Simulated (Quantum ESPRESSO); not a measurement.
## Run report: C, band-structure run

System: C (P6₃/mmc, 4 atoms in the cell).
Method: Kohn-Sham DFT of a periodic cell, TPSS, SG15 PBE 1.2, no spin polarisation (Quantum ESPRESSO 7.5).

The structure derives from an entry of the Crystallography Open Database.

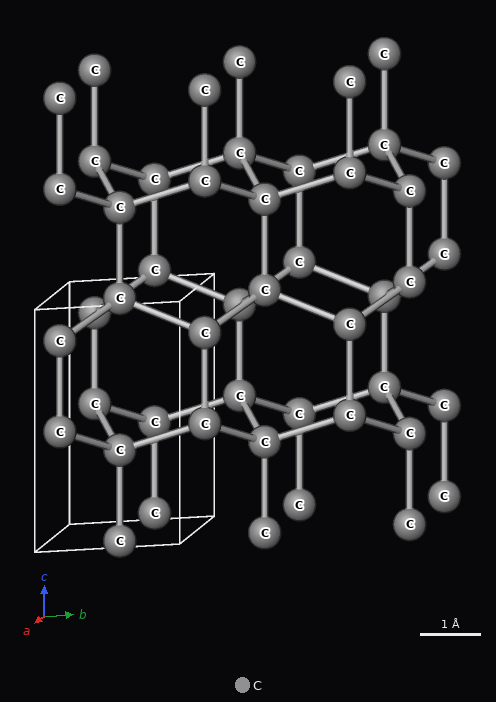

The structure (ball-and-stick view of the cell of the calculation, repeated 2 × 3 × 2, seen slightly off an axis). An atom can appear more than once, as a periodic image. Near neighbours in the periodic cell (some may lie outside the picture): C has 4 C at 1.54 Å.

Results in brief

| quantity | value |
| --- | --- |
| outcome | converged |
| space group (tolerance 0.01 Å) | P6₃/mmc (194) |
| electrons treated | 16 |
| free energy | −619.1549 eV |
| Fermi energy | 15.051 eV |
| gap on the k-point mesh | 3.42 eV |
| gap on the band path | 3.42 eV |
| pressure | 3.18 GPa |
| largest force (length of the vector) | 0.047 eV/Å |
| hardware | 1 thread of Intel Xeon @ 2.50GHz (Skylake/Cascade Lake), 12 GiB of memory available, shared host |
| wall time | 7.4 min |
| peak memory | 0.14 GiB |

Further notes kept with the run: potentials made for another functional. Points of doubt noted for this run: potentials made for another functional.

The input
```
&CONTROL
  calculation = 'scf'
  prefix = 'pwscf'
  outdir = './tmp'
  pseudo_dir = './pseudo'
  tprnfor = .true.
  tstress = .true.
  disk_io = 'low'
/
&SYSTEM
  ibrav = 0
  celldm(1) = 8
  nat = 4
  ntyp = 1
  ecutwfc = 88
  nbnd = 14
  input_dft = 'XC-000I-000I-000I-000I-202L-231L'
  occupations = 'smearing'
  smearing = 'fd'
  degauss = 0.00367493
  nosym = .true.
/
&ELECTRONS
  conv_thr = 1d-08
  electron_maxstep = 120
  mixing_beta = 0.5
/
ATOMIC_SPECIES
C     12.0110 C_ONCV_PBE-1.2.upf
CELL_PARAMETERS alat
  0.5957597823648   0.0000000000000   0.0000000000000
 -0.2978798911824   0.5159431060846   0.0000000000000
  0.0000000000000   0.0000000000000   0.9728782521105
ATOMIC_POSITIONS crystal
C      0.6666666667    0.3333333333    0.9375000000
C      0.3333333333    0.6666666667    0.4375000000
C      0.6666666667    0.3333333333    0.5625000000
C      0.3333333333    0.6666666667    0.0625000000
K_POINTS automatic
9 9 5 0 0 0
```

File pp_density.in
```
&INPUTPP
  prefix = 'pwscf'
  outdir = './tmp'
  filplot = 'density.dat'
  plot_num = 0
/
&PLOT
  nfile = 1
  filepp(1) = 'density.dat'
  iflag = 3
  output_format = 6
  fileout = 'density.cube'
/
```

File pp_potential.in
```
&INPUTPP
  prefix = 'pwscf'
  outdir = './tmp'
  filplot = 'potential.dat'
  plot_num = 11
/
&PLOT
  nfile = 1
  filepp(1) = 'potential.dat'
  iflag = 3
  output_format = 6
  fileout = 'potential.cube'
/
```

File pp_elf.in
```
&INPUTPP
  prefix = 'pwscf'
  outdir = './tmp'
  filplot = 'elf.dat'
  plot_num = 8
/
&PLOT
  nfile = 1
  filepp(1) = 'elf.dat'
  iflag = 3
  output_format = 6
  fileout = 'elf.cube'
/
```

File bands.in
```
&CONTROL
  calculation = 'bands'
  prefix = 'pwscf'
  outdir = './tmp'
  pseudo_dir = './pseudo'
  disk_io = 'low'
  verbosity = 'high'
/
&SYSTEM
  ibrav = 0
  celldm(1) = 8
  nat = 4
  ntyp = 1
  ecutwfc = 88
  nbnd = 14
  input_dft = 'XC-000I-000I-000I-000I-202L-231L'
  occupations = 'smearing'
  smearing = 'fd'
  degauss = 0.00367493
  nosym = .true.
/
&ELECTRONS
  conv_thr = 1d-08
  electron_maxstep = 120
  mixing_beta = 0.5
  diago_full_acc = .true.
  startingwfc = 'random'
/
ATOMIC_SPECIES
C     12.0110 C_ONCV_PBE-1.2.upf
CELL_PARAMETERS alat
  0.5957597823648   0.0000000000000   0.0000000000000
 -0.2978798911824   0.5159431060846   0.0000000000000
  0.0000000000000   0.0000000000000   0.9728782521105
ATOMIC_POSITIONS crystal
C      0.6666666667    0.3333333333    0.9375000000
C      0.3333333333    0.6666666667    0.4375000000
C      0.6666666667    0.3333333333    0.5625000000
C      0.3333333333    0.6666666667    0.0625000000
K_POINTS crystal
60
 0.0000000000  0.0000000000  0.0000000000 1
 0.0625000000  0.0000000000  0.0000000000 1
 0.1250000000  0.0000000000  0.0000000000 1
 0.1875000000  0.0000000000  0.0000000000 1
 0.2500000000  0.0000000000  0.0000000000 1
 0.3125000000  0.0000000000  0.0000000000 1
 0.3750000000  0.0000000000  0.0000000000 1
 0.4375000000  0.0000000000  0.0000000000 1
 0.5000000000  0.0000000000  0.0000000000 1
 0.4583333333  0.0833333333  0.0000000000 1
 0.4166666667  0.1666666667  0.0000000000 1
 0.3750000000  0.2500000000  0.0000000000 1
 0.3333333333  0.3333333333  0.0000000000 1
 0.2962962963  0.2962962963  0.0000000000 1
 0.2592592593  0.2592592593  0.0000000000 1
 0.2222222222  0.2222222222  0.0000000000 1
 0.1851851852  0.1851851852  0.0000000000 1
 0.1481481481  0.1481481481  0.0000000000 1
 0.1111111111  0.1111111111  0.0000000000 1
 0.0740740741  0.0740740741  0.0000000000 1
 0.0370370370  0.0370370370  0.0000000000 1
 0.0000000000  0.0000000000  0.0000000000 1
 0.0000000000  0.0000000000  0.1250000000 1
 0.0000000000  0.0000000000  0.2500000000 1
 0.0000000000  0.0000000000  0.3750000000 1
 0.0000000000  0.0000000000  0.5000000000 1
 0.0625000000  0.0000000000  0.5000000000 1
 0.1250000000  0.0000000000  0.5000000000 1
 0.1875000000  0.0000000000  0.5000000000 1
 0.2500000000  0.0000000000  0.5000000000 1
 0.3125000000  0.0000000000  0.5000000000 1
 0.3750000000  0.0000000000  0.5000000000 1
 0.4375000000  0.0000000000  0.5000000000 1
 0.5000000000  0.0000000000  0.5000000000 1
 0.4666666667  0.0666666667  0.5000000000 1
 0.4333333333  0.1333333333  0.5000000000 1
 0.4000000000  0.2000000000  0.5000000000 1
 0.3666666667  0.2666666667  0.5000000000 1
 0.3333333333  0.3333333333  0.5000000000 1
 0.3000000000  0.3000000000  0.5000000000 1
 0.2666666667  0.2666666667  0.5000000000 1
 0.2333333333  0.2333333333  0.5000000000 1
 0.2000000000  0.2000000000  0.5000000000 1
 0.1666666667  0.1666666667  0.5000000000 1
 0.1333333333  0.1333333333  0.5000000000 1
 0.1000000000  0.1000000000  0.5000000000 1
 0.0666666667  0.0666666667  0.5000000000 1
 0.0333333333  0.0333333333  0.5000000000 1
 0.0000000000  0.0000000000  0.5000000000 1
 0.5000000000  0.0000000000  0.5000000000 1
 0.5000000000  0.0000000000  0.4000000000 1
 0.5000000000  0.0000000000  0.3000000000 1
 0.5000000000  0.0000000000  0.2000000000 1
 0.5000000000  0.0000000000  0.1000000000 1
 0.5000000000  0.0000000000  0.0000000000 1
 0.3333333333  0.3333333333  0.0000000000 1
 0.3333333333  0.3333333333  0.1250000000 1
 0.3333333333  0.3333333333  0.2500000000 1
 0.3333333333  0.3333333333  0.3750000000 1
 0.3333333333  0.3333333333  0.5000000000 1
```

Run as:
```bash
OMP_NUM_THREADS=1 pw.x -in pw.in > pw.out
OMP_NUM_THREADS=1 pp.x -in pp_density.in > pp_density.out
OMP_NUM_THREADS=1 pp.x -in pp_potential.in > pp_potential.out
OMP_NUM_THREADS=1 pp.x -in pp_elf.in > pp_elf.out
OMP_NUM_THREADS=1 pw.x -in bands.in > bands.out
```

Output
```
This program is part of the open-source Quantum ESPRESSO suite
     for quantum simulation of materials; please cite
         "P. Giannozzi et al., J. Phys.:Condens. Matter 21 395502 (2009);
         "P. Giannozzi et al., J. Phys.:Condens. Matter 29 465901 (2017);
         "P. Giannozzi et al., J. Chem. Phys. 152 154105 (2020);
          URL
     in publications or presentations arising from this work. More details at

     IMPORTANT: XC functional enforced from input :
     Exchange-correlation= XC-000I-000I-000I-000I-202L-231L
                           (   0   0   0   0   0 202 231)
     Any further DFT definition will be discarded
     Please, verify this is what you really want

     G-vector sticks info
     --------------------
     sticks:   dense  smooth     PW     G-vecs:    dense   smooth      PW
     Sum         559     559    169                17105    17105    3027

     Using Slab Decomposition

     bravais-lattice index     =            0
     lattice parameter (alat)  =       8.0000  a.u.
     unit-cell volume          =     153.1093 (a.u.)^3
     number of atoms/cell      =            4
     number of atomic types    =            1
     number of electrons       =        16.00
     number of Kohn-Sham states=           14
     kinetic-energy cutoff     =      88.0000  Ry
     charge density cutoff     =     352.0000  Ry
     scf convergence threshold =      1.0E-08
     mixing beta               =       0.5000
     number of iterations used =            8  plain     mixing
     Exchange-correlation= XC-000I-000I-000I-000I-202L-231L
                           (   0   0   0   0   0 202 231)

     celldm(1)=   8.000000  celldm(2)=   0.000000  celldm(3)=   0.000000
     celldm(4)=   0.000000  celldm(5)=   0.000000  celldm(6)=   0.000000

     crystal axes: (cart. coord. in units of alat)
               a(1) = (   0.595760   0.000000   0.000000 )
               a(2) = (  -0.297880   0.515943   0.000000 )
               a(3) = (   0.000000   0.000000   0.972878 )

     reciprocal axes: (cart. coord. in units 2 pi/alat)
               b(1) = (  1.678529  0.969099 -0.000000 )
               b(2) = (  0.000000  1.938198  0.000000 )
               b(3) = (  0.000000 -0.000000  1.027878 )

     PseudoPot. # 1 for C  read from file:
     C_ONCV_PBE-1.2.upf
     Pseudo is Norm-conserving, Zval =  4.0
     Generated using ONCVPSP code by D. R. Hamann
     Using radial grid of  602 points,  4 beta functions with:
                l(1) =   0
                l(2) =   0
                l(3) =   1
                l(4) =   1

     atomic species   valence    mass     pseudopotential
     C                 4.00    12.01100     C ( 1.00)

     No symmetry found

   Cartesian axes

     site n.     atom                  positions (alat units)
         1        C      tau(   1) = (   0.2978799   0.1719810   0.9120734  )
         2        C      tau(   2) = (  -0.0000000   0.3439621   0.4256342  )
         3        C      tau(   3) = (   0.2978799   0.1719810   0.5472440  )
         4        C      tau(   4) = (  -0.0000000   0.3439621   0.0608049  )

     number of k points=   203  Fermi-Dirac smearing, width (Ry)=  0.0037

     Number of k-points >= 100: set verbosity='high' to print them.

     Dense  grid:    17105 G-vectors     FFT dimensions: (  30,  30,  48)

     WARNING: libxc functional with ID  202 depends
      on external parameters: check the user_guide of
      QE if you need to modify them or to check their
      default values.

     WARNING: libxc functional with ID  231 depends
      on external parameters: check the user_guide of
      QE if you need to modify them or to check their
      default values.

     Initial potential from superposition of free atoms

     starting charge      15.9721, renormalised to      16.0000
     Starting wfcs are random

     Self-consistent Calculation

     iteration #  1     ecut=    88.00 Ry     beta= 0.50
     Davidson diagonalization with overlap
     ethr =  1.00E-02,  avg # of iterations =  9.9

     total energy              =     -45.49306951 Ry
     estimated scf accuracy    <       4.58853458 Ry

     iteration #  2     ecut=    88.00 Ry     beta= 0.50
     Davidson diagonalization with overlap
     ethr =  1.00E-02,  avg # of iterations =  1.0

     total energy              =     -45.50328496 Ry
     estimated scf accuracy    <       1.26833081 Ry

     iteration #  3     ecut=    88.00 Ry     beta= 0.50
     Davidson diagonalization with overlap
     ethr =  7.93E-03,  avg # of iterations =  1.0

     total energy              =     -45.50654511 Ry
     estimated scf accuracy    <       0.00800586 Ry

     iteration #  4     ecut=    88.00 Ry     beta= 0.50
     Davidson diagonalization with overlap
     ethr =  5.00E-05,  avg # of iterations =  5.3

     total energy              =     -45.50701762 Ry
     estimated scf accuracy    <       0.00099616 Ry

     iteration #  5     ecut=    88.00 Ry     beta= 0.50
     Davidson diagonalization with overlap
     ethr =  6.23E-06,  avg # of iterations =  2.4

     total energy              =     -45.50704391 Ry
     estimated scf accuracy    <       0.00000690 Ry

     iteration #  6     ecut=    88.00 Ry     beta= 0.50
     Davidson diagonalization with overlap
     ethr =  4.31E-08,  avg # of iterations =  2.8

     total energy              =     -45.50704614 Ry
     estimated scf accuracy    <       0.00000150 Ry

     iteration #  7     ecut=    88.00 Ry     beta= 0.50
     Davidson diagonalization with overlap
     ethr =  9.38E-09,  avg # of iterations =  1.2

     total energy              =     -45.50704620 Ry
     estimated scf accuracy    <       0.00000001 Ry

     iteration #  8     ecut=    88.00 Ry     beta= 0.50
     Davidson diagonalization with overlap
     ethr =  6.52E-11,  avg # of iterations =  4.3

     End of self-consistent calculation

     Number of k-points >= 100: set verbosity='high' to print the bands.

     the Fermi energy is    15.0508 ev

!    total energy              =     -45.50704622 Ry
     estimated scf accuracy    <          5.3E-10 Ry
     smearing contrib. (-TS)   =      -0.00000000 Ry
     internal energy E=F+TS    =     -45.50704622 Ry

     The total energy is F=E-TS. E is the sum of the following terms:
     one-electron contribution =      15.79126648 Ry
     hartree contribution      =       3.95568189 Ry
     xc contribution           =     -14.18049795 Ry
     ewald contribution        =     -51.07349664 Ry

     convergence has been achieved in   8 iterations

     Forces acting on atoms (cartesian axes, Ry/au):

     atom    1 type  1   force =    -0.00000005    0.00000010   -0.00181164
     atom    2 type  1   force =    -0.00000018   -0.00000008   -0.00181270
     atom    3 type  1   force =     0.00000019    0.00000006    0.00181171
     atom    4 type  1   force =     0.00000004   -0.00000007    0.00181262

     Total force =     0.003624     Total SCF correction =     0.000013

     Computing stress (Cartesian axis) and pressure

          total   stress  (Ry/bohr**3)                   (kbar)     P=       31.84
  -0.00035552  -0.00000000   0.00000000          -52.30       -0.00        0.00
  -0.00000000  -0.00035552   0.00000000           -0.00      -52.30        0.00
   0.00000000   0.00000000   0.00136044            0.00        0.00      200.13

=------------------------------------------------------------------------------=
   JOB DONE.
=------------------------------------------------------------------------------=
```

File pp_density.out
```
This program is part of the open-source Quantum ESPRESSO suite
     for quantum simulation of materials; please cite
         "P. Giannozzi et al., J. Phys.:Condens. Matter 21 395502 (2009);
         "P. Giannozzi et al., J. Phys.:Condens. Matter 29 465901 (2017);
         "P. Giannozzi et al., J. Chem. Phys. 152 154105 (2020);
          URL
     in publications or presentations arising from this work. More details at

     ./tmp/pwscf.save/

     WARNING: libxc functional with ID  202 depends
      on external parameters: check the user_guide of
      QE if you need to modify them or to check their
      default values.

     WARNING: libxc functional with ID  231 depends
      on external parameters: check the user_guide of
      QE if you need to modify them or to check their
      default values.

     IMPORTANT: XC functional enforced from input :
     Exchange-correlation= XC-000I-000I-000I-000I-202L-231L
                           (   0   0   0   0   0 202 231)
     Any further DFT definition will be discarded
     Please, verify this is what you really want

     G-vector sticks info
     --------------------
     sticks:   dense  smooth     PW     G-vecs:    dense   smooth      PW
     Sum         559     559    169                17105    17105    3027

     Using Slab Decomposition

     Reading meta-gga kinetic term

     Calling punch_plot, plot_num =   0
     Writing data to file  density.dat
     Reading data from file  density.dat

     Writing data to be plotted to file density.cube
     Plot Type: 3D                     Output format: Gaussian cube

=------------------------------------------------------------------------------=
   JOB DONE.
=------------------------------------------------------------------------------=
```

File pp_potential.out
```
This program is part of the open-source Quantum ESPRESSO suite
     for quantum simulation of materials; please cite
         "P. Giannozzi et al., J. Phys.:Condens. Matter 21 395502 (2009);
         "P. Giannozzi et al., J. Phys.:Condens. Matter 29 465901 (2017);
         "P. Giannozzi et al., J. Chem. Phys. 152 154105 (2020);
          URL
     in publications or presentations arising from this work. More details at

     ./tmp/pwscf.save/

     WARNING: libxc functional with ID  202 depends
      on external parameters: check the user_guide of
      QE if you need to modify them or to check their
      default values.

     WARNING: libxc functional with ID  231 depends
      on external parameters: check the user_guide of
      QE if you need to modify them or to check their
      default values.

     IMPORTANT: XC functional enforced from input :
     Exchange-correlation= XC-000I-000I-000I-000I-202L-231L
                           (   0   0   0   0   0 202 231)
     Any further DFT definition will be discarded
     Please, verify this is what you really want

     G-vector sticks info
     --------------------
     sticks:   dense  smooth     PW     G-vecs:    dense   smooth      PW
     Sum         559     559    169                17105    17105    3027

     Using Slab Decomposition

     Reading meta-gga kinetic term

     Calling punch_plot, plot_num =  11
     Writing data to file  potential.dat
     Reading data from file  potential.dat

     Writing data to be plotted to file potential.cube
     Plot Type: 3D                     Output format: Gaussian cube

=------------------------------------------------------------------------------=
   JOB DONE.
=------------------------------------------------------------------------------=
```

File pp_elf.out
```
This program is part of the open-source Quantum ESPRESSO suite
     for quantum simulation of materials; please cite
         "P. Giannozzi et al., J. Phys.:Condens. Matter 21 395502 (2009);
         "P. Giannozzi et al., J. Phys.:Condens. Matter 29 465901 (2017);
         "P. Giannozzi et al., J. Chem. Phys. 152 154105 (2020);
          URL
     in publications or presentations arising from this work. More details at

     ./tmp/pwscf.save/

     WARNING: libxc functional with ID  202 depends
      on external parameters: check the user_guide of
      QE if you need to modify them or to check their
      default values.

     WARNING: libxc functional with ID  231 depends
      on external parameters: check the user_guide of
      QE if you need to modify them or to check their
      default values.

     IMPORTANT: XC functional enforced from input :
     Exchange-correlation= XC-000I-000I-000I-000I-202L-231L
                           (   0   0   0   0   0 202 231)
     Any further DFT definition will be discarded
     Please, verify this is what you really want

     G-vector sticks info
     --------------------
     sticks:   dense  smooth     PW     G-vecs:    dense   smooth      PW
     Sum         559     559    169                17105    17105    3027

     Using Slab Decomposition

     Reading meta-gga kinetic term

     Calling punch_plot, plot_num =   8
     Message from routine do_elf_kin:
     elf/kin + US not fully implemented
     Writing data to file  elf.dat
     Reading data from file  elf.dat

     Writing data to be plotted to file elf.cube
     Plot Type: 3D                     Output format: Gaussian cube

=------------------------------------------------------------------------------=
   JOB DONE.
=------------------------------------------------------------------------------=
```

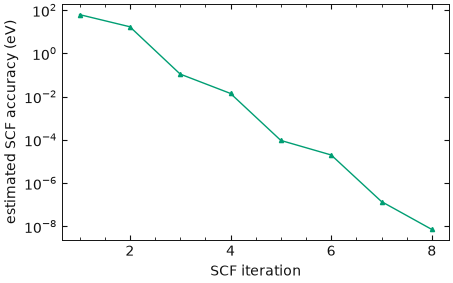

Convergence of the self-consistent field: estimated SCF accuracy against the iteration. The field takes 8 iterations in all.
